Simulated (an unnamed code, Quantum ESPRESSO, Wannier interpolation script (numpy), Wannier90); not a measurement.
**VRu: anisotropy of the anomalous Hall effect**

The moments of VRu are set along different axes. Does the Hall vector follow them, and does its size change?

Method: PBE, plane waves, spinors with spin–orbit coupling; Wannier interpolation on the unnamed code's states.

## Step 1: The structure

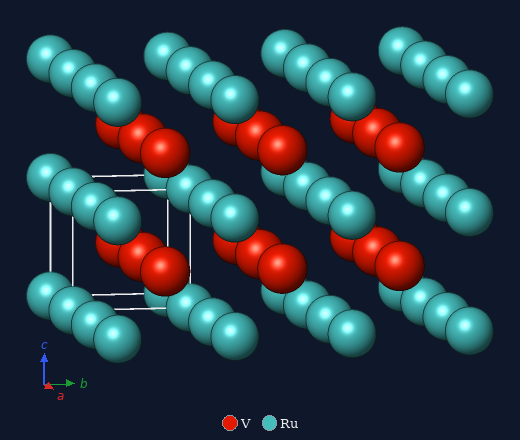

Start, viewed slightly off an axis; vanadium red, ruthenium teal. 3×3×2 cells are drawn. Some periodic images of atoms are drawn too.

Structure file:

```cif
data_structure
_symmetry_space_group_name_H-M 'P 1'
_symmetry_Int_Tables_number 1
_cell_length_a 2.9900
_cell_length_b 2.9900
_cell_length_c 2.9900
_cell_angle_alpha 90.000
_cell_angle_beta 90.000
_cell_angle_gamma 90.000
_cell_volume 26.73
loop_
_atom_site_label
_atom_site_type_symbol
_atom_site_fract_x
_atom_site_fract_y
_atom_site_fract_z
_atom_site_occupancy
V1 V 0.50000 0.50000 0.50000 1
Ru2 Ru 0.00000 0.00000 0.00000 1
```

The cell is taken from the Crystallography Open Database. 

## Step 2: Self-consistent run, the unnamed code

Without spin–orbit coupling the anomalous Hall conductivity of a collinear magnet vanishes, so the run uses two-component states. It also sets the energy scale for the windows of the Wannier step. With the coupling on, the direction of the moments lowers the symmetry and decides which components may be finite. A path through the zone is solved too, as a test for the model.

Starting order: parallel moments, majority spin along (0.00, 0.00, 1.00).

Input file input.yaml:

```yaml
crystal:
  lattice:
    - [2.99, 0.0, 0.0]
    - [0.0, 2.99, 0.0]
    - [0.0, 0.0, 2.99]
  atoms:
    - { symbol: V, position: [0.5, 0.5, 0.5], spin: 1.5, spin_axis: [0.0, 0.0, 1.0] }
    - { symbol: Ru, position: [0.0, 0.0, 0.0], spin: 1.5, spin_axis: [0.0, 0.0, 1.0] }
kpoints:
  mp_grid: { grid: [7, 7, 7] }
  band_path:
    path:
      - [0.0, 0.0, 0.0]
      - [0.0, 0.5, 0.0]
      - [0.5, 0.5, 0.0]
      - [0.0, 0.0, 0.0]
      - [0.5, 0.5, 0.5]
      - [0.0, 0.5, 0.0]
    npoints: 15
scf:
  occupations: { method: fermi_dirac, width: 0.05 }
  n_extra_bands: 25
  max_iter: 120
hamiltonian:
  xc: pbe
  pseudopotentials: { kind: nc_fr }
magnetization:
  noncollinear: true
  spin_orbit: true
basis:
  ecutwfc: 910.0
output:
  write_bands: true
  eigenvalues: true
checkpoint:
  write: ck
```

On the command line:

```bash
dft run input.yaml --threads 2 --pin off --max-ram 6144MiB --backend cpu --events-out ev --progress --plain --runs-dir out
```

Numbers of over 12 decimals in the logs are rounded to 6 here.

Log:

```text
Warning: basis.ecutwfc = 910 eV is below the records' recommended 1142.878222 eV, and the density's cutoff is lower with it unless basis.ecutrho_ratio is high enough to keep the records' density cutoff: compare with a run at a higher cutoff
scf.n_extra_bands = 25 over 29 filled bands (N_el = 29.0): the run solves 54 bands
Engine: dft, aarch64-unknown-linux-gnu
Pseudopotentials: kind: nc_fr
[...]
k-point 0: bands = [... 25 lower, 19.0721, 19.1700, 19.2079, 21.7191, 21.7194, 21.9763, 21.9767, 23.1853, ... 21 higher]
  k-point 1: bands = [... 25 lower, 19.0583, 19.2139, 19.2982, 21.3556, 21.6122, 21.8604, 22.1153, 22.5426, ... 21 higher]
  k-point 2: bands = [... 25 lower, 18.9907, 19.6085, 19.6901, 20.4153, 20.6781, 21.3891, 21.4789, 21.8899, ... 21 higher]
  k-point 39: bands = [... 25 lower, 19.0440, 19.0974, 19.1499, 21.5307, 21.5399, 21.5814, 21.5923, 22.5333, ... 21 higher]
[key lines of the parts left out:]
SCF converged after 21 iterations
Magnetization: |M| = 0.5052 μB,  M = (+0.0000, +0.0000, +0.5052) μB
Free energy (F): -4759.052493 eV
Fermi energy:    21.150908 eV
```

It took 61 s on 2 threads of Arm Neoverse V2, shared host; peak memory 0.53 GiB.

Numbers from this step:

```yaml
fermi_energy: 21.15 eV
magnetization: 0.5052 μB
```

The largest moment ends at 0.49 μB, far under the largest typed one.

The cutoff lies under the one recommended for these potentials, to save time; total energies need not be converged at it.

## Step 3: The Wannier set

The dense sums are done on a tight-binding model made from this coarse mesh. The frozen window covers the Fermi energy, where the model has to be best; the outer window reaches high to give the trial orbitals states to project on.

Trial orbitals: V 4s, V 4p, V 3d, Ru 5s, Ru 5p and Ru 4d (36 spinor functions). The windows are counted from the Fermi energy of the run before: outer to 44.2 eV above it, frozen to 3.0 eV.

input.yaml, the sections that differ from step 2:

```yaml
kpoints:
  mp_grid: { grid: [7, 7, 7] }
checkpoint:
  read: ck
  post_process_only: true
output:
  wannier:
    kmesh: [5, 5, 5]
    projections:
      - { species: V, l: s, shell: 4 }
      - { species: V, l: p, shell: 4 }
      - { species: V, l: d, shell: 3 }
      - { species: Ru, l: s, shell: 5 }
      - { species: Ru, l: p, shell: 5 }
      - { species: Ru, l: d, shell: 4 }
    seedname: w
    disentanglement: { window: [12.94, 65.33], frozen_window: [12.94, 24.15] }
# crystal, scf, hamiltonian, magnetization, basis: as in step 2
```

Log:

```text
[...]
V: the file doesn't list 4p, so it is added from the neutral free atom
Ru: the file doesn't list 5p, so it is added from the neutral free atom
[...]
Crystal: 2 atoms, lattice volume = 26.731 Å³
Basis set: ecut = 910 eV, 1743 PW (Γ)
Bands: 54, of which v1, the nominal top of the filled ones, is band 29 counted from 1 (28 counted from 0)
Symmetry: 8 space group operations + 8 with time reversal
[...]
--- Band table (eV; the first three rows and the last of 40) ---
  k-point 0: bands = [... 25 lower, 19.0721, 19.1700, 19.2079, 21.7191, 21.7194, 21.9763, 21.9767, 23.1853, ... 21 higher]
  k-point 1: bands = [... 25 lower, 19.0583, 19.2139, 19.2982, 21.3556, 21.6122, 21.8604, 22.1153, 22.5426, ... 21 higher]
  k-point 2: bands = [... 25 lower, 18.9907, 19.6085, 19.6901, 20.4153, 20.6781, 21.3891, 21.4789, 21.8899, ... 21 higher]
  k-point 39: bands = [... 25 lower, 19.0440, 19.0974, 19.1499, 21.5307, 21.5399, 21.5814, 21.5923, 22.5333, ... 21 higher]
[key lines of the parts left out:]
Magnetization: |M| = 0.5052 μB,  M = (+0.0000, +0.0000, +0.5052) μB
Free energy (F): -4759.052493 eV
Fermi energy:    21.150908 eV
```

The job ended after 86 s (2 threads; peak memory 1.3 GiB).

The run warns that some states missed the solver's threshold; the test on the path below shows whether that reached the model.

The run wrote the overlaps, projections and energies for the next step.

## Step 4: Sums over the zone

Now the model is summed over the zone. Several meshes show the convergence; the finer ones use the symmetry of the state to skip equivalent points.

A script picks the subspace from the projections, lowers the spread by a short descent, and takes spin and orbital operators from the orthonormalised projections. Pairs of states closer than 0.02 eV are damped in the spin and orbital sums (the key broadening serves the optics alone). Meshes are rounded to multiples of the Wannier mesh, and the results are averaged over the point group, which imposes its zeros and equalities. The tops of the windows are set anew from the energies on the Wannier mesh. Vectors are given as (σ_yz, σ_zx, σ_xy). The axis is that of the majority spin, which the programs print as a positive magnetization (up less down electrons); the magnetic moment of electrons points against their spin, so papers that count along it give the other sign.

Input file berry.in:

```
seed = w
model = projections
fermi_energy = 21.15091
temperature = 200
threads = 2
electrons = 13
moments = -0.000 0.000 0.493  -0.000 -0.000 -0.047
meshes = 20 20 20  40 40 40  60 60 60
reduce_mesh = true
outer_window = 12.94 65.21
frozen_window = 12.94 24.15
subspace_iterations = 15
spread_steps = 150
start = atomic
broadening = 0.05
plane = -0.0 -0.5 -0.5  0 1 0  0 0 1
plane_points = 61
node_window = 0.2
node_mesh = 14
tight_binding_limit = true
bands_file = bands.tsv
path = 0 0 0  0 0.5 0  0.5 0.5 0  0 0 0  0.5 0.5 0.5  0 0.5 0
check_window = 1.5
```

On the command line:

```bash
python berry.py berry.in
```

Log:

```text
Wannier interpolation of Berry-phase quantities

 bands 86, functions 36, k-points 125 (5 5 5), neighbours 6
 states in the outer window: 64 to 69; frozen: 20 to 22
 subspace: Omega_I = 27.1941 A^2 after 15 iterations; least singular value of the projections 3.55e-02; spread descent 49 steps; share on the trial orbitals 0.9873
 total spread 43.7792 A^2
   n      centre (A)                     spread (A^2)
   1    1.4950    1.4950    1.4950     1.5121
   2    1.4950    1.4950    1.4950     1.5136
   3    1.4950    1.4950    1.4950     1.8570
   4    1.4950    1.4950    1.4950     1.8722
   5    1.4950    1.4950    1.4950     1.8570
   6    1.4950    1.4950    1.4950     1.8722
[...]
sums are averaged over 16 operations of the point group (8 with time reversal)
 Fermi level of the model for 13 electrons at 200 K: 21.1725 eV (+22 meV from the typed one)

 bands on the path within 1.5 eV of the Fermi level: miss against the run's own, r.m.s. 15.5 meV, largest 98 meV (1117 levels)
 model ready after 18 s

 anomalous Hall conductivity at the Fermi level (S/cm)
   mesh            T = 0: yz          zx          xy    |  T: yz          zx          xy       seconds   points summed
   20   20   20          0.0         0.0       -65.4  |         0.0         0.0      -228.8      10.3      8000
   40   40   40          0.0         0.0      -215.8  |         0.0         0.0      -283.4      12.5      9375
   60   60   60          0.0         0.0      -215.7  |         0.0         0.0      -273.3      36.9     24500
 mesh 20 20 20: spin Hall z:xy x:yz y:zx      -3.3    -184.5    -392.6; orbital    4648.6    4664.4    4831.6; Nernst   0.000   0.000  -2.728
 mesh 40 40 40: spin Hall z:xy x:yz y:zx      35.2    -292.8    -312.6; orbital    4804.2    4724.5    4725.5; Nernst   0.000   0.000  -1.634
 mesh 60 60 60: spin Hall z:xy x:yz y:zx      27.5    -220.3    -261.5; orbital    4750.8    4674.6    4695.8; Nernst   0.000   0.000  -2.287
 without the off-diagonal position elements, mesh 40 40 40, at T:         0.0         0.0      -282.1
 largest part removed by the averaging on the shifted mesh 20 20 20 (noise of model and mesh): ahc 34, shc 51, ohc 191

 at the Fermi level, T = 200 K: states below 13.000, density of states 2.670 /eV a cell
 anomalous Nernst conductivity yz zx xy (A/(m K)):     0.000     0.000    -2.287
 plasma energies xx yy zz (eV):    6.302    6.302    6.305
 spin moment of the model (muB):    0.000    0.000    0.578
 orbital moment about the atoms (muB):   0.0000   0.0000  -0.0101
 spin Hall conductivity ((hbar/e) S/cm); rows current, columns field
   x         0.0        0.0        0.0
             0.0        0.0     -220.3
             0.0      261.5        0.0
   y         0.0        0.0      220.3
             0.0        0.0        0.0
          -261.5        0.0        0.0
   z         0.0       27.5        0.0
           -27.5        0.0        0.0
             0.0        0.0        0.0
 orbital (atom-centred) Hall conductivity ((hbar/e) S/cm); rows current, columns field
   x         0.0        0.0        0.0
             0.0        0.0     4674.6
             0.0    -4695.8        0.0
   y         0.0        0.0    -4674.6
             0.0        0.0        0.0
          4695.8        0.0        0.0
   z         0.0     4750.8        0.0
         -4750.8        0.0        0.0
             0.0        0.0        0.0
[...]
curvature map on 61 x 61 points: largest |Omega| x y z (A^2)        0.0      262.6      264.6

 touching points of neighbouring bands within 0.2 eV: 40 found (20 s; the search isn't exhaustive)
    k (fractional)              lower band  E-EF (eV)  Chern number
  -0.2018   0.1551  -0.5000       13      -0.174 line or unresolved
   0.1551  -0.2018  -0.5000       13      -0.174 line or unresolved
  -0.1997   0.5000   0.1583       13      -0.173 line or unresolved
   0.5000  -0.1997   0.1583       13      -0.173 line or unresolved
   0.3853  -0.2100   0.0000       14      -0.179 line or unresolved
  -0.2100   0.3853   0.0000       14      -0.179 line or unresolved
  -0.4610   0.0250  -0.5000        9      -0.067 line or unresolved
   0.0250  -0.4610   0.5000        9      -0.067 line or unresolved
   0.3059   0.2240   0.0000       14       0.021 line or unresolved
   0.2240   0.3059   0.0000       14       0.021 line or unresolved
  -0.4618  -0.4937   0.0000        9      -0.054 line or unresolved
   0.0192   0.2757   0.2349       14       0.113 line or unresolved
   0.2757   0.0192   0.2349       14       0.113 line or unresolved
   0.1494   0.0000  -0.2521       15       0.101 line or unresolved
   0.0000   0.1494  -0.2521       15       0.101 line or unresolved
   0.3959  -0.2089   0.0000       14      -0.196 line or unresolved
  -0.2089   0.3959   0.0000       14      -0.196 line or unresolved
   0.1555   0.2259   0.0000       13      -0.011 line or unresolved
   0.2259   0.1555   0.0000       13      -0.011 line or unresolved
  -0.0394  -0.4671  -0.5000        9      -0.008 line or unresolved
  -0.4671  -0.0394   0.5000        9      -0.008 line or unresolved
   0.1601  -0.1936   0.0000       13       0.109 line or unresolved
  -0.1936   0.1601   0.0000       13       0.109 line or unresolved
  -0.1504   0.0000   0.2943       14      -0.107       -1
   0.0000  -0.1504   0.2943       14      -0.107       -1
  -0.4681  -0.4780   0.0000        9      -0.050 line or unresolved
   0.0000   0.1181  -0.4078       16       0.102 line or unresolved
   0.1997  -0.5000  -0.1583       13      -0.173 line or unresolved
  -0.5000   0.1997  -0.1583       13      -0.173 line or unresolved
   0.2757  -0.0192  -0.2349       14       0.113 line or unresolved
  -0.0192   0.2757  -0.2349       14       0.113 line or unresolved
  -0.2769   0.0000   0.2303       14       0.097 line or unresolved
   0.0000  -0.2769   0.2303       14       0.097 line or unresolved
   0.0700   0.0060  -0.5000       16      -0.035 line or unresolved
   0.0060   0.0700  -0.5000       16      -0.035 line or unresolved
   0.2191   0.3589  -0.1248       13      -0.011 line or unresolved
   0.3589   0.2191  -0.1248       13      -0.011 line or unresolved
   0.1486  -0.2497   0.0000       15       0.114 line or unresolved
  -0.2497   0.1486   0.0000       15       0.114 line or unresolved
   0.2088  -0.1426  -0.5000       13      -0.179 line or unresolved

 done after 113 s
```

It took 1.9 min on 2 threads; peak memory 0.57 GiB; 3.1 min of CPU time.

Counting electrons on the dense mesh moves the Fermi energy by +22 meV from the typed one; the mesh and smearing of the self-consistent run and the miss of the model all enter. All sums of the script use the moved value.

The model follows the run's bands within 1.5 eV of the Fermi energy to 16 meV r.m.s. and 98 meV at worst, inside the 50 and 400 meV that were set as limits.

On the meshes from coarse to fine the Hall conductivity along the spin axis at 200 K reads -229, -283 and -273 S/cm. The last step changes it by about 4 %.

On the meshes from coarse to fine the spin Hall component z:xy at 200 K reads -3, 35 and 28 (hbar/e) S/cm. The value is small, and the last step changes it by about 8.

T = 200 K, mesh [60, 60, 60]. Anomalous Hall conductivity, xy against shift of the Fermi energy, zero at the neutral filling:

```
shift of the Fermi energy (eV)  anomalous Hall conductivity, xy (S/cm)
                          -1.4                                    10.5
                          -1.2                                    78.5
                          -1.0                                     4.4
                          -0.8                                     9.3
                          -0.6                                    99.0
                          -0.4                                     107
                          -0.2                                    -252
                           0.0                                    -273
                           0.2                                    -282
                           0.4                                   -42.3
                           0.6                                    -582
                           0.8                                    19.5
                           1.0                                     287
                           1.2                                     499
                           1.4                                   -1019
```

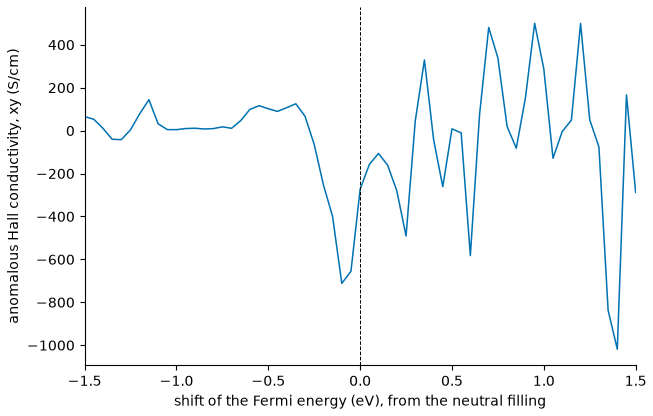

Anomalous Hall conductivity, xy, plotted against shift of the Fermi energy.

T = 200 K, mesh [60, 60, 60]. Spin Hall conductivity, z:xy against shift of the Fermi energy, zero at the neutral filling:

```
shift of the Fermi energy (eV)  spin Hall conductivity, z:xy ((hbar/e) S/cm)
                          -1.4                                          46.1
                          -1.2                                          20.9
                          -1.0                                         -19.8
                          -0.8                                         -25.7
                          -0.6                                         -78.7
                          -0.4                                         -40.7
                          -0.2                                           145
                           0.0                                          27.5
                           0.2                                           212
                           0.4                                           164
                           0.6                                           394
                           0.8                                           251
                           1.0                                          85.6
                           1.2                                          2.90
                           1.4                                         -82.3
```

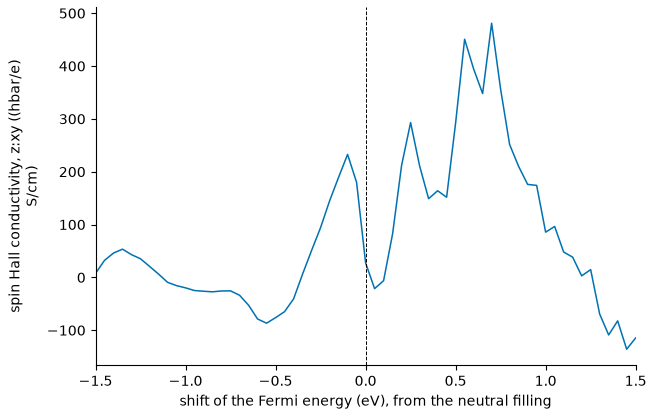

Spin Hall conductivity, z:xy against shift of the Fermi energy.

## Step 5: SCF on spinors, the unnamed code

The moments are set along another axis, and the chain is run anew.

Starting order: parallel moments, majority spin along (0.58, 0.58, 0.58).

input.yaml, the sections that differ from step 3:

```yaml
crystal:
  lattice:
    - [2.99, 0.0, 0.0]
    - [0.0, 2.99, 0.0]
    - [0.0, 0.0, 2.99]
  atoms:
    - { symbol: V, position: [0.5, 0.5, 0.5], spin: 1.5, spin_axis: [0.57735027, 0.57735027, 0.57735027] }
    - { symbol: Ru, position: [0.0, 0.0, 0.0], spin: 1.5, spin_axis: [0.57735027, 0.57735027, 0.57735027] }
kpoints:
  mp_grid: { grid: [7, 7, 7] }
  band_path:
    path:
      - [0.0, 0.0, 0.0]
      - [0.0, 0.5, 0.0]
      - [0.5, 0.5, 0.0]
      - [0.0, 0.0, 0.0]
      - [0.5, 0.5, 0.5]
      - [0.0, 0.5, 0.0]
    npoints: 15
output:
  write_bands: true
  eigenvalues: true
checkpoint:
  write: ck
# scf, hamiltonian, magnetization, basis: as in step 3
```

On the command line:

```bash
dft run input.yaml --threads 2 --pin off --max-ram 6144MiB --backend cpu --events-out ev --progress --plain --runs-dir out
```

Log:

```text
[...]
Crystal: 2 atoms, lattice volume = 26.731 Å³
Basis set: ecut = 910 eV, 1743 PW (Γ)
Bands: 54, of which v1, the nominal top of the filled ones, is band 29 counted from 1 (28 counted from 0)
Symmetry: 6 space group operations + 6 with time reversal
[...]
k-points: 44 of 343 (time reversal used)
[...]
k-point 0: bands = [... 25 lower, 19.0723, 19.1698, 19.2080, 21.7192, 21.7193, 21.9765, 21.9765, 23.1852, ... 21 higher]
  k-point 1: bands = [... 25 lower, 19.0600, 19.2029, 19.3026, 21.3558, 21.6120, 21.8600, 22.1161, 22.5582, ... 21 higher]
  k-point 2: bands = [... 25 lower, 18.9826, 19.6090, 19.6892, 20.4158, 20.6779, 21.4057, 21.4570, 21.9104, ... 21 higher]
  k-point 43: bands = [... 25 lower, 19.0474, 19.0905, 19.1529, 21.5324, 21.5377, 21.5840, 21.5902, 22.5336, ... 21 higher]
[key lines of the parts left out:]
SCF converged after 19 iterations
Magnetization: |M| = 0.5051 μB,  M = (+0.2916, +0.2916, +0.2916) μB
Free energy (F): -4759.052493 eV
Fermi energy:    21.150910 eV
```

Run time: 74 s. Hardware: 2 threads; peak memory 0.51 GiB; 2.4 min of CPU time.

Numbers from this step:

- Fermi energy: 21.15 eV
- magnetization: 0.5051 μB

The largest moment ends at 0.49 μB, far under the largest typed one.

(Part 1 of 2 ends here.)

[Logs and program files are shortened in this print: banners, set-up blocks, solver, clock and traceback lines can be left out without a mark of their own.]

[Logs are printed without paths, hosts, clocks, repeated set-up lines and the standing remarks that a program may print on its own settings, such as how far it seeks lower states.]

[Hosts, paths, dates, database ids (printed as entryN), source tags and the programs' standing remarks are cut or masked in the printed files.]

[Where a cell is said to come from a database of computed structures, the database is the Materials Project.]

[Lattice constants of own cells that a recipe calls measured were typed without a cited source.]

[This study's Quantum ESPRESSO runs used version 7.5.]
